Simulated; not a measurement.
# λ, α²F and ρ(T) of NiTe2 (P-3m1), part 2 of 3

The plan: relax NiTe2 (P-3m1), check its phonons, and, if the lattice is stable, compute its Eliashberg function and ρ(T).

DFT PBEsol, scalar-relativistic, plane waves, PAW.

So far. Step 2 (Relaxing cell and atoms): The largest force is now 0.0028 eV/Å and the largest stress component 0.041 GPa. Step 3 (Relaxing tightly for phonons): The largest force is now 1.5e-5 eV/Å and the largest stress component 2.1e-4 GPa, small enough for phonons. The relaxed cell has a = 3.836, c = 5.133 Å (conventional setting).

### 4. Lattice stability: q 2×2×2, k 6×6×4

Before any scattering is computed, the phonons show whether the structure is a minimum.

The input, input.yaml:

```yaml
crystal:
  lattice:
    - [3.8360011794, 0.0, 0.0]
    - [-1.9180005897, 3.3220744703, 0.0]
    - [0.0, 0.0, 5.1331936517]
  atoms:
    - { symbol: Ni, position: [0.0, 0.0, 0.0] }
    - { symbol: Te, position: [0.3333333333, 0.6666666667, 0.2514715731] }
    - { symbol: Te, position: [0.6666666667, 0.3333333333, 0.7485284269] }
kpoints:
  mp_grid: { grid: [6, 6, 4] }
hamiltonian:
  xc: pbesol
scf:
  occupations: { method: methfessel_paxton, width: 0.2 }
output:
  eigenvalues: true
phonons:
  method: dfpt
  qmesh: [2, 2, 2]
  temperatures: { t_max: 1000, t_step: 50 }
  qpath:
    path:
      - [[0.0, 0.0, 0.0], [0.5, 0.0, 0.0], [0.33333333, 0.33333333, 0.0], [0.0, 0.0, 0.0], [0.0, 0.0, 0.5], [0.5, 0.0, 0.5], [0.33333333, 0.33333333, 0.5], [0.0, 0.0, 0.5]]
      - [[0.5, 0.0, 0.5], [0.5, 0.0, 0.0]]
      - [[0.33333333, 0.33333333, 0.5], [0.33333333, 0.33333333, 0.0]]
    npoints: 10
```

Launch:

```sh
$ dft run input.yaml --threads 8 --pin off --max-ram 16384MiB --backend cpu --events-out ev --progress --plain --runs-dir out
```

Numbers of over 12 decimals in the logs are rounded to 6 here.

Log:

```text
Warning: phonons: the dynamical matrix that this run interpolates holds no multipole term above the dipole-dipole one, and a site of this crystal is no centre of inversion, so its interpolated transverse optical and acoustic branches and sound speeds can stay off near Gamma, and the density of states and the thermodynamics with them. What a run solves at a wave vector of phonons.qpoints, Gamma apart, where the deck admits one, is free of this, and under fd what a larger phonons.supercell samples
[...]
Crystal: 3 atoms, lattice volume = 65.415 Å³
Basis set: ecut = 420 eV, 1277 PW (Γ), exchange–correlation on 54×54×72 points (8 copies of the dense FFT grid, shifted against one another)
Bands: 30, of which v1, the nominal top of the filled ones, is band 25 counted from 1 (24 counted from 0)
Symmetry: 12 space group operations
k-points: 24 of 144
[...]
SCF iter   1: F=—  HF=-19608.799959 eV  |F-HF|=—  |Δ(HF+E_count)|=         —  Δρ=1.55e-2  dr2=1.07e-1  ethr=1.77e-3  ⟨swp⟩=5.8  Hψ=2884  notcnv=0
[...]
SCF iter  11: F=-19608.789088 eV  HF=-19608.789088 eV  |F-HF|=3.64e-12  |Δ(HF+E_count)|=  2.91e-11  S|Δr|=    0.00e0  Δρ=1.18e-7  dr2=6.48e-12  ethr=1.00e-12  ⟨swp⟩=6.6  Hψ=3832  notcnv=0
SCF 1 converged in 11 iterations: F = -19608.789088 eV  dr2 = 6.48e-12
[...]
SCF iter   1: F=—  HF=-19608.789083 eV  |F-HF|=—  |Δ(HF+E_count)|=         —  Δρ=4.26e-7  dr2=1.84e-10  ethr=8.92e-8  ⟨swp⟩=3.8  Hψ=4933  notcnv=0
eigensolver tolerance schedule: the retry pair's looser diagonalisation over-reported the residual by 242539.90 of it (diagonalisation noise at an unbounded share of the residual, at the tolerance the schedule requests for it); recorded, not acted on — ethr = c·dr2/N_el stays at c = 1.0e-1
[...]
SCF iter   2: F=—  HF=-19608.789088 eV  |F-HF|=—  |Δ(HF+E_count)|=   4.27e-6  S|Δr|=    0.00e0  Δρ=2.62e-7  dr2=2.53e-11  ethr=1.00e-12  ⟨swp⟩=3.9  Hψ=1999  notcnv=0
[...]
SCF iter   4: F=-19608.789088 eV  HF=-19608.789088 eV  |F-HF|=3.64e-12  |Δ(HF+E_count)|=  3.64e-12  S|Δr|=    0.00e0  Δρ=6.35e-8  dr2=3.43e-12  ethr=1.00e-12  ⟨swp⟩=2.0  Hψ=1415  notcnv=0
SCF 2 converged in 4 iterations: F = -19608.789088 eV  dr2 = 3.43e-12
phonons: the bands overlap, so this run is a metal and interpolates without the dipole-dipole term. If the crystal is really an insulator or semiconductor, its LO-TO splitting is missing
NSCF: frozen V_eff on 24 k-points
WARN: eigensolver did not converge (k=8): 1 band(s) unlocked after 20 sweeps at ethr=1.58e-12 eV (storage-precision floor; scheduled 1.00e-12 eV) (lowest unlocked band 29, counted from 0; max residual 5.49e-6 eV among the unlocked bands, 5.49e-6 eV over every band; other slots of this pass that fall short are told together in one closing line; warning suppressed until the next SCF loop or pass starts)
[...]
DFPT response loops at q = (0, 0, 0) (fractional): preconditioner auto → Kerker (q_TF=auto, 2.609 Å⁻¹) (partly filled bands, converged f_vac=0.008); β = 1.00, the filter's whole step (`scf.mixing.beta` (0.50) is not read by the response loops under this deck's `scf.mixing.preconditioner`; to damp them name `kerker` or `kerker_dos`, under which they read `scf.mixing.beta`, and type it under 1.00, their step now; both keys bind the ground state too); Broyden in place of MSR1
[...]
SCF converged after 11 iterations
Stability not checked: this state was not tested for a lower state beside it, because cold or Methfessel-Paxton smearing, or corrected tetrahedra, fill the levels in a way that the test cannot read (fill_not_monotonic; see scf.lower_state_search)
Free energy (F): -19608.789088 eV
[...]
Internal energy: -19608.791555 eV  (E = F + TS)
E sigma→0 (E₀):  -19608.789704 eV
Entropy (-TS):   0.002467 eV (0.822 meV/atom)
Fermi energy:    12.994748 eV
[...]
--- Band table (eV; the first three rows and the last of 24) ---
  k-point 0: bands = [... 21 lower, 11.2365, 13.1928, 13.1928, 13.8155, 13.8155, 15.4915, 16.2814, 18.4411, ... 1 higher]
  k-point 1: bands = [... 21 lower, 11.2436, 12.8177, 12.8177, 14.0632, 14.2884, 14.2884, 16.7104, 18.7198, ... 1 higher]
  k-point 2: bands = [... 21 lower, 11.2073, 12.2913, 12.5746, 12.5746, 14.6560, 14.6560, 17.5159, 18.2091, ... 1 higher]
  k-point 23: bands = [... 21 lower, 10.3713, 10.8754, 11.1550, 11.1550, 15.2977, 15.2977, 20.0386, 20.0386, ... 1 higher]
--- Phonons (Γ-DFPT): 4 representative perturbations + reference (Σ response iterations 14) ---
  ASR residual: 8.531e-5 → 0.000e0 eV/Å²; symmetrization residual: 3.595e-6 eV/Å²
  ASR residual per site (eV/Å²): 5.05e-5 8.53e-5 8.53e-5
  Γ frequencies (cm⁻¹): 0.00 0.00 0.00 98.44 98.44 157.78 208.20 227.42 227.42
--- Phonons (arbitrary-q DFPT): 4 irreducible q on the 2×2×2 mesh ---
  q = [0.0000, 0.0000, 0.0000] (star 1, of the zone-centre solve; hermiticity 7.92e-7, symmetrization 5.32e-12): -0.00 -0.00 0.00 98.44 98.44 157.78 208.20 227.42 227.42
  q = [0.0000, 0.0000, -0.5000] (star 1, 4 solved perturbations in 142 linear systems a pass and spin channel, the states on 47 of 144 k-point pairs; hermiticity 4.39e-5, symmetrization 8.60e-6): 34.54 34.54 68.52 102.87 102.87 138.30 199.60 221.69 221.69
  q = [0.0000, -0.5000, 0.0000] (star 3, 6 solved perturbations on 47 of 144 k-point pairs; hermiticity 1.44e-6, symmetrization 2.11e-13): 79.67 83.27 95.23 102.43 113.34 140.31 197.35 214.70 223.29
[...]
sum rule: each row above includes the acoustic sum rule's correction from the zone centre's row sums; it moved no ω² by more than (0.48 cm⁻¹)²
  mesh force constants: q→R imaginary residual 2.26e-17; ASR residual 8.531e-5 → 0.000e0 eV/Å²; symmetrization residual 1.421e-14 eV/Å²
  interpolated dispersion: 93 rows × 9 modes
  density of states and harmonic sums: on the 20×20×12 q-mesh, interpolated from the force constants of a 2×2×2 supercell (no non-analytic term)
  largest difference from the sums on the solved wave vectors: F 9.03e-2 eV, S 1.23e-4 and C_V 3.23e-5 eV/K
  zero-point energy: 0.075427 eV/cell   skipped modes (ω ≤ 0): 3   left out of the sums: 6.94e-5 of the cell's modes: C_V's classical limit lies that fraction below 3 k_B per atom; for a crystal, a wire or a layer, F and S can be off by more, and a phonons.interpolated_qmesh denser along its periods is the remedy for the sampling
```

It took 32 s on 8 threads of Arm Neoverse V1, shared host; peak memory 0.72 GiB.

In the SCF lines HF is the Harris–Foulkes energy and dr2 the Hartree energy of the density residual, in eV; the loop may stop once dr2 is under the threshold and the program's other checks hold. Hψ counts applications of the Hamiltonian.

This step gave:

```
zero point energy                                                              : 0.07543 eV/cell
share of imaginary modes in the plain interpolation between solved wavevectors : 0
highest frequency, solved or plainly interpolated                              : 227.4 cm⁻¹
Debye temperature (second moment)                                              : 276 K
```

Solved on the 2×2×2 mesh alone; all other wavevectors are interpolated. Phonon branches along the path, in cm⁻¹:

```
    point  branch 1  branch 2  branch 3  branch 4  branch 5  branch 6  branch 7  branch 8  branch 9
        Γ         0         0         0        98        98       158       208       227       227
        M        80        83        95       102       113       140       197       215       223
        K        90        90        95       111       111       132       196       219       219
        Γ         0         0         0        98        98       158       208       227       227
        A        34        34        68       103       103       138       200       222       222
        L        68        70        78        95       133       148       200       222       226
        H        76        93        93       117       117       136       198       222       222
        A        34        34        68       103       103       138       200       222       222
jump to L        68        70        78        95       133       148       200       222       226
        M        80        83        95       102       113       140       197       215       223
jump to H        76        93        93       117       117       136       198       222       222
        K        90        90        95       111       111       132       196       219       219
```

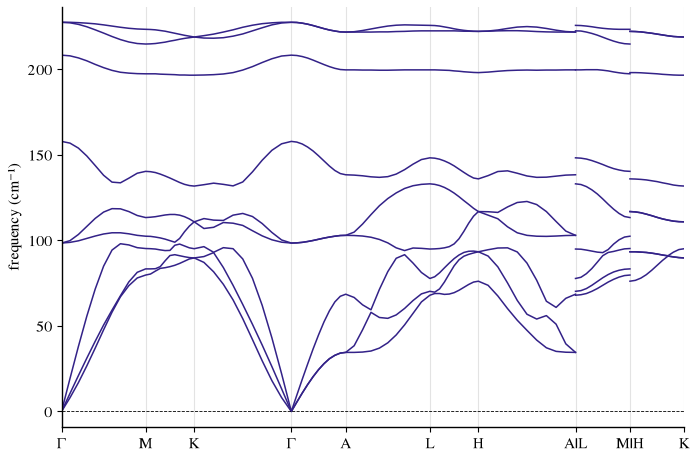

Phonon branches along the path.

Lowest modes at the softest wavevector of the mesh. The modes at q = (0.000, 0.000, 0.500) (shares of kinetic energy by element, %):

```
mode  frequency (cm⁻¹)  Ni %  Te %
   1              34.5    17    83
   2              34.5    17    83
   3              68.5    17    83
   4             102.9     0   100
   5             102.9     0   100
   6             138.3     0   100
```

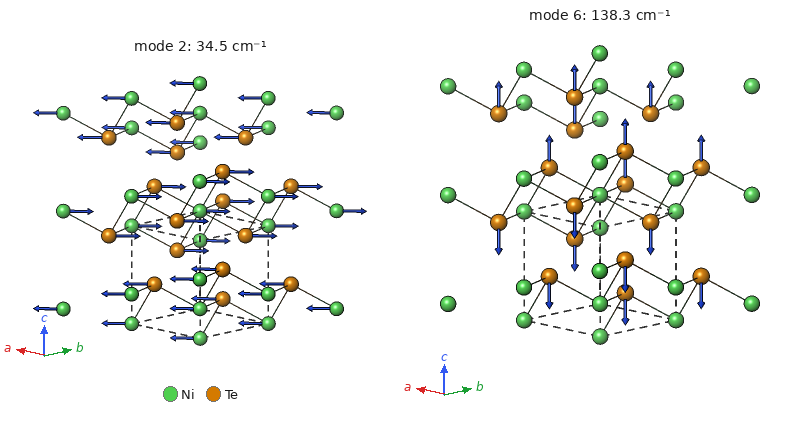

Displacement patterns of modes 2 and 6 at q = (0.000, 0.000, 0.500); arrows are exaggerated. Bonds to atoms that aren't drawn are left out. 2×2×2 cells are drawn. Some periodic images of atoms are drawn too.

Among the solved wavevectors the lowest mode, translations apart, is 34.5 cm⁻¹, so these are real on this k mesh.

### 5. Resistivity: q 2×2×2, k 6×6×4, scattering 8×8×8

The cheapest meshes give a first estimate and the cost of a run.

Edit input.yaml of step 4 so:

```diff
@@ -27 +27,6 @@
     npoints: 10
+  electrical_resistivity:
+    mesh: [8, 8, 8]
+    temperatures: [20.0, 50.0, 80.0, 100.0, 150.0, 200.0, 273.0, 300.0, 400.0, 500.0, 600.0, 800.0]
+  superconductivity: { mesh: [8, 8, 8], eliashberg_equations: false }
+  electron_occupations: "off"
```

Log:

```text
[...]
Crystal: 3 atoms, lattice volume = 65.415 Å³
Basis set: ecut = 420 eV, 1277 PW (Γ), exchange–correlation on 54×54×72 points (8 copies of the dense FFT grid, shifted against one another)
Bands: 30, of which v1, the nominal top of the filled ones, is band 25 counted from 1 (24 counted from 0)
Symmetry: 12 space group operations
k-points: 24 of 144
[...]
SCF iter   1: F=—  HF=-19608.799959 eV  |F-HF|=—  |Δ(HF+E_count)|=         —  Δρ=1.55e-2  dr2=1.07e-1  ethr=1.77e-3  ⟨swp⟩=5.8  Hψ=2884  notcnv=0
[...]
SCF iter  11: F=-19608.789088 eV  HF=-19608.789088 eV  |F-HF|=3.64e-12  |Δ(HF+E_count)|=  2.91e-11  S|Δr|=    0.00e0  Δρ=1.18e-7  dr2=6.48e-12  ethr=1.00e-12  ⟨swp⟩=6.6  Hψ=3832  notcnv=0
SCF 1 converged in 11 iterations: F = -19608.789088 eV  dr2 = 6.48e-12
[...]
SCF iter   4: F=-19608.789088 eV  HF=-19608.789088 eV  |F-HF|=3.64e-12  |Δ(HF+E_count)|=  3.64e-12  S|Δr|=    0.00e0  Δρ=6.35e-8  dr2=3.43e-12  ethr=1.00e-12  ⟨swp⟩=2.0  Hψ=1415  notcnv=0
SCF 2 converged in 4 iterations: F = -19608.789088 eV  dr2 = 3.43e-12
[...]
SCF iter   1: F=—  HF=-19608.799959 eV  |F-HF|=—  |Δ(HF+E_count)|=         —  Δρ=1.55e-2  dr2=1.07e-1  ethr=1.77e-3  ⟨swp⟩=5.8  Hψ=2884  notcnv=0
[...]
SCF iter  11: F=-19608.789088 eV  HF=-19608.789088 eV  |F-HF|=3.64e-12  |Δ(HF+E_count)|=  2.91e-11  S|Δr|=    0.00e0  Δρ=1.18e-7  dr2=6.52e-12  ethr=1.00e-12  ⟨swp⟩=2.4  Hψ=2156  notcnv=0
SCF 3 converged in 11 iterations: F = -19608.789088 eV  dr2 = 6.52e-12
[...]
SCF converged after 11 iterations
[...]
Free energy (F): -19608.789088 eV
[...]
Internal energy: -19608.791555 eV  (E = F + TS)
E sigma→0 (E₀):  -19608.789704 eV
Entropy (-TS):   0.002467 eV (0.822 meV/atom)
Fermi energy:    12.994748 eV
[...]
--- Band table (eV; the first three rows and the last of 24) ---
  k-point 0: bands = [... 21 lower, 11.2365, 13.1928, 13.1928, 13.8155, 13.8155, 15.4915, 16.2814, 18.4411, ... 1 higher]
  k-point 1: bands = [... 21 lower, 11.2436, 12.8177, 12.8177, 14.0632, 14.2884, 14.2884, 16.7104, 18.7198, ... 1 higher]
  k-point 2: bands = [... 21 lower, 11.2073, 12.2913, 12.5746, 12.5746, 14.6560, 14.6560, 17.5159, 18.2091, ... 1 higher]
  k-point 23: bands = [... 21 lower, 10.3713, 10.8754, 11.1550, 11.1550, 15.2977, 15.2977, 20.0386, 20.0386, ... 1 higher]
[...]
ASR residual: 7.741e-5 → 0.000e0 eV/Å²; symmetrization residual: 1.327e-7 eV/Å²
  ASR residual per site (eV/Å²): 1.27e-5 7.74e-5 7.74e-5
  Γ frequencies (cm⁻¹): 0.00 0.00 0.00 98.44 98.44 157.78 208.20 227.42 227.42
--- Phonons (arbitrary-q DFPT): 4 irreducible q on the 2×2×2 mesh ---
[...]
interpolated dispersion: 93 rows × 9 modes
[...]
--- Electrical resistivity: potentials and phonons of a 2×2×2 supercell ---
  scattering by harmonic phonons alone, with no dipole-dipole term; scattering by other electrons, impurities, surfaces and spin disorder is left out, and so is spin–orbit coupling
  the resistivity is that of a variational response, whose dependence on the energy is improved iteratively
  at the Fermi level of each mesh (of a tensor a third of its trace):
           mesh   spin    states/(eV spin)  plasma energy (eV)         λ      λ_tr    ħω_log (meV)
          8×8×8                     0.8149              5.2424    0.4648    0.4792          10.722
          4×4×4                     0.6391              4.0462    0.3376    0.3684          11.202
  resistivity on the deck's mesh, µΩ·cm:
     T (K)       trace/3  mesh converged            xx            yy            zz    lowest order   relaxation time
     20.00     1.3116e-1              no     1.3468e-1     1.3468e-1     1.2410e-1       2.0539e-1         1.4923e-1
     50.00      1.6658e0              no      1.7350e0      1.7350e0      1.5276e0        1.9712e0          1.7209e0
     80.00      3.9012e0              no      4.0575e0      4.0575e0      3.5886e0        4.2809e0          3.9641e0
    100.00      5.4301e0              no      5.6419e0      5.6419e0      5.0065e0        5.8424e0          5.4920e0
    150.00      9.1605e0              no      9.5068e0      9.5068e0      8.4678e0        9.6772e0          9.2169e0
    200.00      1.2779e1              no      1.3260e1      1.3260e1      1.1817e1        1.3434e1          1.2831e1
    273.00      1.7960e1              no      1.8641e1      1.8641e1      1.6599e1        1.8844e1          1.8006e1
    300.00      1.9853e1              no      2.0608e1      2.0608e1      1.8342e1        2.0827e1          1.9896e1
    400.00      2.6784e1              no      2.7820e1      2.7820e1      2.4713e1        2.8089e1          2.6813e1
    500.00      3.3622e1              no      3.4947e1      3.4947e1      3.0971e1        3.5247e1          3.3628e1
    600.00      4.0353e1              no      4.1972e1      4.1972e1      3.7114e1        4.2330e1          4.0335e1
    800.00      5.3721e1              no      5.5953e1      5.5953e1      4.9256e1        5.6407e1          5.3633e1
  mean free path at 20 K (of a tensor a third of its trace): 1217 nm by what each carries, 959 by the Fermi surface alone
  Hall coefficient in a weak field at 20 K (a third of the trace): -6.109e-11 m³/C (how far it moves between the two finest meshes is not known); by each state's relaxation time: -5.736e-11 m³/C; by a constant relaxation time: 1.156e-11 m³/C
[...]
the resistivity times a path that all electrons share, by the Fermi surface of the deck's mesh alone (a third of the trace): 1.257e-15 Ω·m²
  not converged in the mesh (λ; λ_tr; the resistivity at 20 K by 34.30 %; the resistivity at 50 K by 39.84 %; the resistivity at 80 K by 43.17 %; the resistivity at 100 K by 45.33 %; the resistivity at 150 K by 50.11 %; the resistivity at 200 K by 54.52 %; the resistivity at 273 K by 58.75 %; the resistivity at 300 K by 59.41 %; the resistivity at 400 K by 60.87 %; the resistivity at 500 K by 63.08 %; the resistivity [...]
  vibrations of 8 cells: unjudged by the run; compare a larger repeat
  the changes of the potential over all sites missed a rigid shift's by 0.00 % (the site terms' by 0.03 %)
  between the force constants' wavevectors the phonons are obtained by Fourier interpolation alone: phonons.electron_occupations is off
--- Superconductivity: potentials and phonons of a 2×2×2 supercell ---
  pairing by harmonic phonons, in the closed forms alone; spin fluctuations are left out, and so is spin–orbit coupling
           mesh         λ    ħω_log (meV)  μ* declared at (meV)
          8×8×8    0.4648          10.722               13.685
          4×4×4    0.3376          11.202               14.249
  λ by the species' shares of the modes' patterns: Ni 0.0824, Te 0.3823
  transition temperature on the deck's mesh (K), isotropic and anisotropic, restricted to the Fermi surface (FSR) and over the full bandwidth (FBW), and the last with the density of states resolved in a narrower window:
        μ*   McMillan   Allen–Dynes      iso. FSR      iso. FBW    aniso. FSR    aniso. FBW  narrow window
      0.08      1.537         1.572             -             -             -             -              -
      0.10      1.113         1.136             -             -             -             -              -
      0.12      0.764         0.778             -             -             -             -              -
      0.13      0.617         0.628             -             -             -             -              -
      0.14      0.489         0.498             -             -             -             -              -
      0.16      0.287         0.292             -             -             -             -              -
      0.20      0.066         0.067             -             -             -             -              -
  not judged without the Eliashberg equations: between neighbouring meshes, the two finest first, λ moves by 27.36 %
  vibrations of 8 cells: unjudged by the run; compare a larger repeat
[...]
```

Wall time 57 s (8 threads); peak memory 0.85 GiB; 6.9 min of CPU time.

Numbers from this step:

- resistivity at 300 K: 19.85 μΩ cm, mean of the axes
- coupling constant λ: 0.4648
- density of states at the Fermi level: 0.8149 states/eV a spin and cell
- log mean phonon energy ħω_log: 10.72 meV
- transport coupling constant λ_tr: 0.4772, 0.4772, 0.4832 (xx, yy, zz)
- Drude plasma energy: 5.139, 5.139, 5.444 eV (xx, yy, zz)
- resistivity times mean free path: 12.91, 12.91, 11.89 × 10⁻¹⁶ Ω m² (xx, yy, zz)
- second-moment phonon energy ħω₂: 13.69 meV

Resistivity, by row:

```
T (K)  ρ_xx (μΩ cm)    ρ_yy    ρ_zz  ρ by Ziman's lowest order, mean  ρ by relaxation times, mean  within 2 % of the coarser mesh
   20        0.1347  0.1347  0.1241                           0.2054                       0.1492                              no
   50         1.735   1.735   1.528                            1.971                        1.721                              no
   80         4.058   4.058   3.589                            4.281                        3.964                              no
  100         5.642   5.642   5.007                            5.842                        5.492                              no
  150         9.507   9.507   8.468                            9.677                        9.217                              no
  200         13.26   13.26   11.82                            13.43                        12.83                              no
  273         18.64   18.64    16.6                            18.84                        18.01                              no
  300         20.61   20.61   18.34                            20.83                         19.9                              no
  400         27.82   27.82   24.71                            28.09                        26.81                              no
  500         34.95   34.95   30.97                            35.25                        33.63                              no
  600         41.97   41.97   37.11                            42.33                        40.33                              no
  800         55.95   55.95   49.26                            56.41                        53.63                              no
```

Some states were left unconverged by the eigensolver. By its own test the run is not converged in the mesh. λ = 0.465 and 19.9 μΩ cm at 300 K. The run's own test puts 59 % between its two finest meshes on the component of the resistivity at 300 K that moves most, so it is not converged. By the run's own test λ moves by 27 % between its two finest scattering meshes.

[end of part 2 of 3]

[Logs are printed without paths, hosts, clocks, repeated set-up lines and the standing remarks that a program may print on its own settings, such as how far it seeks lower states.]

[Hosts, paths, dates, database ids (printed as entryN), source tags and the programs' standing remarks are cut or masked in the printed files.]
